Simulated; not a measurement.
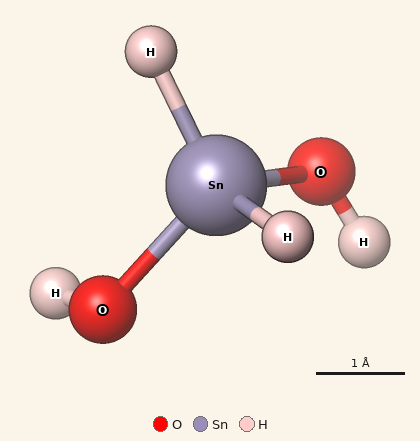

The input geometry (ball-and-stick view, seen at a tilt). Sticks mark near contacts. Bond lengths as drawn: H–O 0.96 Å, H–Sn 1.70 Å and O–Sn 1.96 Å.

# SnH4O2: molecular dynamics (part 1 of 2)

SnH4O2, SMILES [OH][SnH2][OH], computed with RKS revPBE/def2-SVP.

The geometry comes from this level: PBE0-D4/def2-TZVP.

## Input file
```yaml
crystal:
  periodic: [false, false, false]
  atoms:
    - {symbol: O, position_ang: [-1.547418, -0.509612, -0.413721]}
    - {symbol: Sn, position_ang: [-0.003180, 0.529832, 0.206386]}
    - {symbol: O, position_ang: [1.588616, -0.593300, -0.027168]}
    - {symbol: H, position_ang: [-1.491796, -0.756300, -1.339820]}
    - {symbol: H, position_ang: [0.301186, 1.864357, -0.800952]}
    - {symbol: H, position_ang: [-0.343036, 0.804181, 1.848780]}
    - {symbol: H, position_ang: [1.556828, -1.407258, 0.480794]}
basis:
  gaussian: {orbitals: def2-SVP}
hamiltonian: {xc: {name: revPBE}}
md: {timestep: 1 fs, n_steps: 30, ensemble: nvt_nose_hoover, temperature: 1000, initial_velocities: maxwell_boltzmann, seed: 589}
```

Launch command:
```bash
dft run in.yaml --threads 4 --pin off --events-out ev --progress --plain --max-ram 10444MiB
```

## What the program printed
```
Functional definition: revPBE
  name "revPBE"
  cite "Zhang & Yang, Phys. Rev. Lett. 80, 890 (1998) doi:10.1103/PhysRevLett.80.890"
  cite "Perdew, Burke & Ernzerhof, Phys. Rev. Lett. 77, 3865 (1996) doi:10.1103/PhysRevLett.77.3865"
  parameter kappa = 1.245
  parameter beta = 0.06672455060314922
  exchange = pbe_x(kappa = kappa, mu = beta*pi^2/3)
  correlation = pbe_c(beta = beta)
809 factors; their error is unknown
mean field evaluation 1: about -9975.8443 eV, gradient 7.9e1 eV
mean field evaluation 2: about -9866.3738 eV, gradient 2.2e2 eV
mean field evaluation 4: about -9986.9901 eV, gradient 7.3e0 eV
mean field evaluation 8: about -9987.1814 eV, gradient 9.5e-2 eV
mean field -9987.18146613 eV, -367.0221493255 hartree, gradient 2.0e-5 eV, S^2 0.000000; 0 other end points of the search recorded, 0 dependent functions left out
the calculation of the forces begins
reference -9987.18151442 eV, -367.0221511001 hartree; 21, 21 occupied and 53, 53 virtual orbitals, 809 factors
md step     0: t =     0.00 fs  T =  1000.0 K  F+E_penalty+E_count = -9987.18146613 eV  E_kin = 0.646300 eV  conserved = -9986.53516613 eV  (24 SCF iters)
these checks for a lower state are left out or cut short: starts, cluster_reference, orbital_swaps, neighbouring_geometries, increment
809 factors; their error is unknown
mean field evaluation 16: about -9987.1291 eV, gradient 3.8e0 eV
mean field -9987.13821243 eV, -367.0205597812 hartree, gradient 2.5e-5 eV, S^2 0.000000; 0 other end points of the search recorded, 0 dependent functions left out
the calculation of the forces begins
reference -9987.13826097 eV, -367.0205615653 hartree; 21, 21 occupied and 53, 53 virtual orbitals, 809 factors
md step     1: t =     1.00 fs  T =   937.6 K  F+E_penalty+E_count = -9987.13821243 eV  E_kin = 0.605961 eV  conserved = -9986.53225251 eV  (26 SCF iters)
[... from here on the SCF iterations and repeated set-up lines of each step are left out, up to the last step ...]
md step     2: t =     2.00 fs  T =   876.8 K  F+E_penalty+E_count = -9987.09917452 eV  E_kin = 0.566695 eV  conserved = -9986.53248870 eV  (25 SCF iters)
md step     3: t =     3.00 fs  T =   825.6 K  F+E_penalty+E_count = -9987.06633111 eV  E_kin = 0.533585 eV  conserved = -9986.53277657 eV  (26 SCF iters)
md step     4: t =     4.00 fs  T =   784.7 K  F+E_penalty+E_count = -9987.03879283 eV  E_kin = 0.507159 eV  conserved = -9986.53170143 eV  (26 SCF iters)
md step     5: t =     5.00 fs  T =   775.3 K  F+E_penalty+E_count = -9987.03270251 eV  E_kin = 0.501088 eV  conserved = -9986.53174025 eV  (26 SCF iters)
md step     6: t =     6.00 fs  T =   796.1 K  F+E_penalty+E_count = -9987.04798440 eV  E_kin = 0.514541 eV  conserved = -9986.53365043 eV  (26 SCF iters)
md step     7: t =     7.00 fs  T =   803.2 K  F+E_penalty+E_count = -9987.05473724 eV  E_kin = 0.519139 eV  conserved = -9986.53590954 eV  (27 SCF iters)
md step     8: t =     8.00 fs  T =   745.6 K  F+E_penalty+E_count = -9987.01720695 eV  E_kin = 0.481913 eV  conserved = -9986.53572558 eV  (27 SCF iters)
md step     9: t =     9.00 fs  T =   627.6 K  F+E_penalty+E_count = -9986.93717859 eV  E_kin = 0.405631 eV  conserved = -9986.53211009 eV  (27 SCF iters)
md step    10: t =    10.00 fs  T =   518.2 K  F+E_penalty+E_count = -9986.86423087 eV  E_kin = 0.334885 eV  conserved = -9986.53004367 eV  (26 SCF iters)
md step    11: t =    11.00 fs  T =   457.6 K  F+E_penalty+E_count = -9986.82699274 eV  E_kin = 0.295750 eV  conserved = -9986.53208666 eV  (26 SCF iters)
md step    12: t =    12.00 fs  T =   415.7 K  F+E_penalty+E_count = -9986.80055023 eV  E_kin = 0.268694 eV  conserved = -9986.53286142 eV  (27 SCF iters)
md step    13: t =    13.00 fs  T =   378.3 K  F+E_penalty+E_count = -9986.77446654 eV  E_kin = 0.244512 eV  conserved = -9986.53113641 eV  (26 SCF iters)
md step    14: t =    14.00 fs  T =   378.3 K  F+E_penalty+E_count = -9986.77330262 eV  E_kin = 0.244479 eV  conserved = -9986.53020474 eV  (26 SCF iters)
md step    15: t =    15.00 fs  T =   434.3 K  F+E_penalty+E_count = -9986.81089342 eV  E_kin = 0.280690 eV  conserved = -9986.53183191 eV  (27 SCF iters)
md step    16: t =    16.00 fs  T =   509.9 K  F+E_penalty+E_count = -9986.86244255 eV  E_kin = 0.329555 eV  conserved = -9986.53483876 eV  (26 SCF iters)
md step    17: t =    17.00 fs  T =   541.1 K  F+E_penalty+E_count = -9986.88331499 eV  E_kin = 0.349713 eV  conserved = -9986.53594494 eV  (26 SCF iters)
md step    18: t =    18.00 fs  T =   506.3 K  F+E_penalty+E_count = -9986.85818750 eV  E_kin = 0.327199 eV  conserved = -9986.53375430 eV  (26 SCF iters)
md step    19: t =    19.00 fs  T =   446.6 K  F+E_penalty+E_count = -9986.81780127 eV  E_kin = 0.288605 eV  conserved = -9986.53237734 eV  (26 SCF iters)
md step    20: t =    20.00 fs  T =   393.8 K  F+E_penalty+E_count = -9986.78403834 eV  E_kin = 0.254517 eV  conserved = -9986.53310039 eV  (26 SCF iters)
md step    21: t =    21.00 fs  T =   347.0 K  F+E_penalty+E_count = -9986.75231295 eV  E_kin = 0.224245 eV  conserved = -9986.53202678 eV  (26 SCF iters)
md step    22: t =    22.00 fs  T =   329.4 K  F+E_penalty+E_count = -9986.73877757 eV  E_kin = 0.212880 eV  conserved = -9986.53023189 eV  (26 SCF iters)
md step    23: t =    23.00 fs  T =   375.5 K  F+E_penalty+E_count = -9986.76880665 eV  E_kin = 0.242679 eV  conserved = -9986.53088588 eV  (26 SCF iters)
md step    24: t =    24.00 fs  T =   470.4 K  F+E_penalty+E_count = -9986.83253680 eV  E_kin = 0.304018 eV  conserved = -9986.53382172 eV  (26 SCF iters)
md step    25: t =    25.00 fs  T =   548.1 K  F+E_penalty+E_count = -9986.88471161 eV  E_kin = 0.354253 eV  conserved = -9986.53645248 eV  (26 SCF iters)
md step    26: t =    26.00 fs  T =   550.2 K  F+E_penalty+E_count = -9986.88468800 eV  E_kin = 0.355615 eV  conserved = -9986.53584543 eV  (28 SCF iters)
md step    27: t =    27.00 fs  T =   489.9 K  F+E_penalty+E_count = -9986.84119431 eV  E_kin = 0.316595 eV  conserved = -9986.53214248 eV  (28 SCF iters)
md step    28: t =    28.00 fs  T =   439.4 K  F+E_penalty+E_count = -9986.80631732 eV  E_kin = 0.283959 eV  conserved = -9986.53062184 eV  (28 SCF iters)
md step    29: t =    29.00 fs  T =   431.3 K  F+E_penalty+E_count = -9986.80226099 eV  E_kin = 0.278749 eV  conserved = -9986.53248321 eV  (27 SCF iters)
these checks for a lower state are left out or cut short: starts, cluster_reference, orbital_swaps, neighbouring_geometries, increment
809 factors; their error is unknown
mean field -9986.80519774 eV, -367.0083217173 hartree, gradient 2.4e-5 eV, S^2 0.000000; 0 other end points of the search recorded, 0 dependent functions left out
the calculation of the forces begins
reference -9986.80524646 eV, -367.0083235078 hartree; 21, 21 occupied and 53, 53 virtual orbitals, 809 factors
809 factors; their error is unknown
mean field evaluation 256: about -9986.8052 eV, gradient 8.0e-2 eV
mean field -9986.80519774 eV, -367.0083217173 hartree, gradient 2.3e-5 eV, S^2 0.000000; 1 other end points of the search recorded, 0 dependent functions left out
the calculation of the forces begins
reference -9986.80524646 eV, -367.0083235078 hartree; 21, 21 occupied and 53, 53 virtual orbitals, 809 factors
md step    30: t =    30.00 fs  T =   436.7 K  F+E_penalty+E_count = -9986.80519774 eV  E_kin = 0.282250 eV  conserved = -9986.53265920 eV  (28 SCF iters)
```

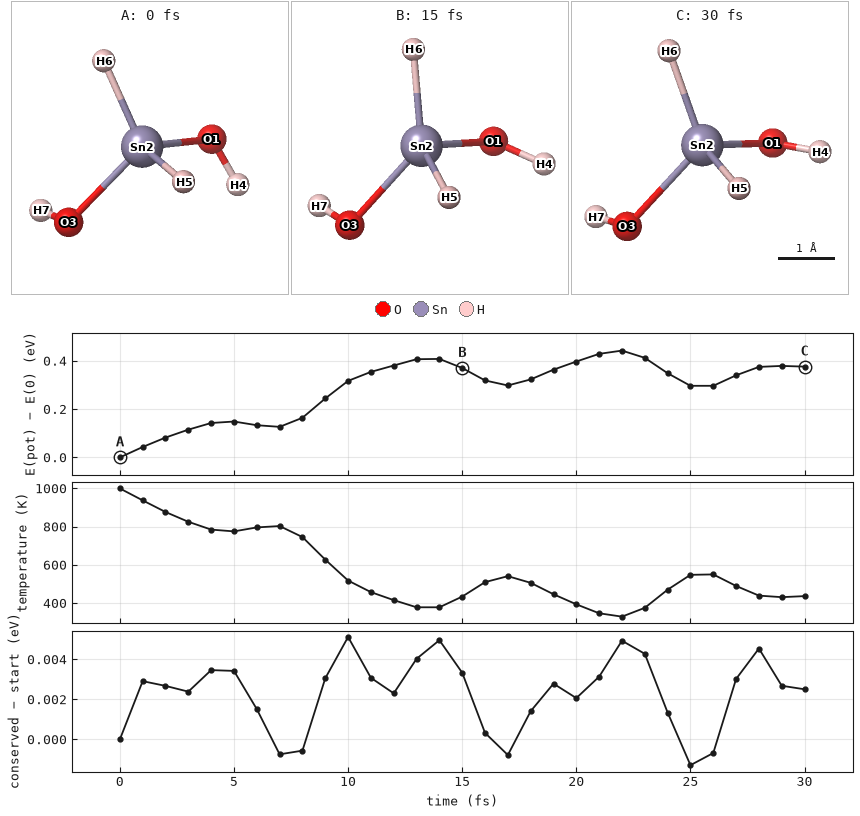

Frames of the molecular dynamics (ball-and-stick, seen at a tilt) above the curves, on which the letters mark them. The trajectory kept here has 31 frames over 30 fs. The temperature starts at 1000 K, ranges from 329 to 1000 K and averages 453 K over the second half. The potential energy ends 0.376 eV above its first value. The conserved quantity stays within 0.0064 eV. After an unweighted best fit of the last frame on the first, the root-mean-square displacement is 0.32 Å, and H4 has moved furthest (0.56 Å).

```
Total energy: -9986.80524646 eV, -367.0083235078 hartree
Atom 0 at    -1.563671    -0.690919    -0.476831 Å, force     0.825937     1.430874     0.180478 eV/Å
Atom 1 at    -0.004389     0.561606     0.217772 Å, force     0.419233    -0.645437    -0.343023 eV/Å
Atom 2 at     1.628653    -0.707163    -0.059491 Å, force    -0.448950     0.582605     0.297312 eV/Å
Atom 3 at    -1.937761    -0.072707    -1.147279 Å, force    -0.216765    -0.438764    -0.031636 eV/Å
Atom 4 at     0.509815     2.013131    -0.866961 Å, force    -0.506954    -1.125926     0.741762 eV/Å
Atom 5 at    -0.450652     1.051625     1.915904 Å, force     0.325952    -0.291511    -0.764350 eV/Å
Atom 6 at     1.666700    -1.544038     0.460958 Å, force    -0.398453     0.488158    -0.080543 eV/Å
Dipole moment:    -0.127195     0.318640     0.150859 e Å
```

## Trajectory as extended XYZ (Å, eV, eV/Å), 28 of the 31 frames kept, from step=0 to step=30
```
7
Properties=species:S:1:pos:R:3:forces:R:3 step=0 time_fs=0.0 energy=-9987.18147 temperature=1000.0
O    -1.5474   -0.5096   -0.4137   -1.0984  -0.4499   0.4507
Sn   -0.0032    0.5298    0.2064   -0.0174   0.8222   0.3245
O     1.5886   -0.5933   -0.0272    1.1070   0.0226  -0.6212
H    -1.4918   -0.7563   -1.3398    0.0839  -0.1633  -0.7657
H     0.3012    1.8644   -0.8010    0.1131   0.3262  -0.2137
H    -0.3430    0.8042    1.8488   -0.1222   0.0880   0.3776
H     1.5568   -1.4073    0.4808   -0.0660  -0.6458   0.4477
7
Properties=species:S:1:pos:R:3:forces:R:3 step=1 time_fs=1.0 energy=-9987.13821 temperature=937.6
O    -1.5478   -0.5179   -0.4168   -0.9670  -0.2587   1.0450
Sn   -0.0019    0.5309    0.2074   -0.3516   0.2913   0.3600
O     1.5851   -0.5930   -0.0315    1.1329  -0.0325  -0.5586
H    -1.5485   -0.7398   -1.3413    0.1221  -0.2276  -1.2516
H     0.3273    1.8211   -0.7807    0.2132   0.8372  -0.6018
H    -0.3896    0.8232    1.8232   -0.1232   0.0806   0.5517
H     1.5465   -1.3971    0.4906   -0.0264  -0.6903   0.4553
7
Properties=species:S:1:pos:R:3:forces:R:3 step=2 time_fs=2.0 energy=-9987.09917 temperature=876.8
O    -1.5487   -0.5263   -0.4193   -0.8413  -0.2949   0.7460
Sn   -0.0007    0.5320    0.2084   -0.6885  -0.1482   0.4425
O     1.5823   -0.5926   -0.0362    1.1360  -0.4489  -0.2513
H    -1.6039   -0.7254   -1.3547    0.1568  -0.0750  -0.8491
H     0.3555    1.7859   -0.7663    0.3164   1.2706  -0.9347
H    -0.4373    0.8429    1.8028   -0.1072   0.0641   0.6297
H     1.5358   -1.3935    0.5047    0.0279  -0.3678   0.2169
7
Properties=species:S:1:pos:R:3:forces:R:3 step=3 time_fs=3.0 energy=-9987.06633 temperature=825.6
O    -1.5501   -0.5349   -0.4214   -0.8259  -0.4199  -0.1177
Sn    0.0005    0.5330    0.2094   -0.9902  -0.3711   0.4855
O     1.5801   -0.5926   -0.0411    1.1128  -0.9907   0.1680
H    -1.6579   -0.7117   -1.3762    0.2934   0.1561   0.1090
H     0.3867    1.7628   -0.7607    0.3782   1.4972  -1.1071
H    -0.4861    0.8633    1.7885   -0.0614   0.0354   0.5978
H     1.5255   -1.3935    0.5209    0.0930   0.0929  -0.1355
7
Properties=species:S:1:pos:R:3:forces:R:3 step=4 time_fs=4.0 energy=-9987.03879 temperature=784.7
O    -1.5520   -0.5438   -0.4235   -0.8800  -0.4781  -0.9187
Sn    0.0016    0.5340    0.2105   -1.2189  -0.3144   0.4108
O     1.5786   -0.5931   -0.0458    1.0672  -1.3992   0.5273
H    -1.7091   -0.6966   -1.3967    0.5002   0.3160   0.9931
H     0.4215    1.7540   -0.7658    0.3555   1.4411  -1.0526
H    -0.5354    0.8840    1.7800    0.0198  -0.0053   0.4697
H     1.5160   -1.3926    0.5358    0.1562   0.4400  -0.4297
7
Properties=species:S:1:pos:R:3:forces:R:3 step=6 time_fs=6.0 energy=-9987.04798 temperature=796.1
O    -1.5575   -0.5624   -0.4296   -0.7922  -0.2696  -1.1634
Sn    0.0035    0.5360    0.2128   -1.4328   0.3764  -0.0879
O     1.5776   -0.5968   -0.0543    0.9396  -1.3682   0.6949
H    -1.7954   -0.6568   -1.4049    0.7452   0.3180   1.3695
H     0.5002    1.7750   -0.8037    0.0499   0.6933  -0.4148
H    -0.6325    0.9247    1.7745    0.2610  -0.1066   0.0732
H     1.5020   -1.3772    0.5520    0.2293   0.3566  -0.4716
7
Properties=species:S:1:pos:R:3:forces:R:3 step=7 time_fs=7.0 energy=-9987.05474 temperature=803.2
O    -1.5610   -0.5719   -0.4337   -0.5157  -0.0783  -0.5230
Sn    0.0042    0.5371    0.2139   -1.4640   0.7628  -0.3963
O     1.5779   -0.5999   -0.0579    0.8736  -0.9599   0.4867
H    -1.8282   -0.6321   -1.3890    0.6456   0.2362   0.7786
H     0.5412    1.7976   -0.8304   -0.1603   0.2393  -0.0252
H    -0.6779    0.9438    1.7738    0.3929  -0.1561  -0.1168
H     1.4982   -1.3635    0.5530    0.2279  -0.0440  -0.2040
```

The run behind this (7 atoms in its input) took 15 s of wall time on 4 threads of Arm Neoverse V2. The host was shared, and the program was a development build.
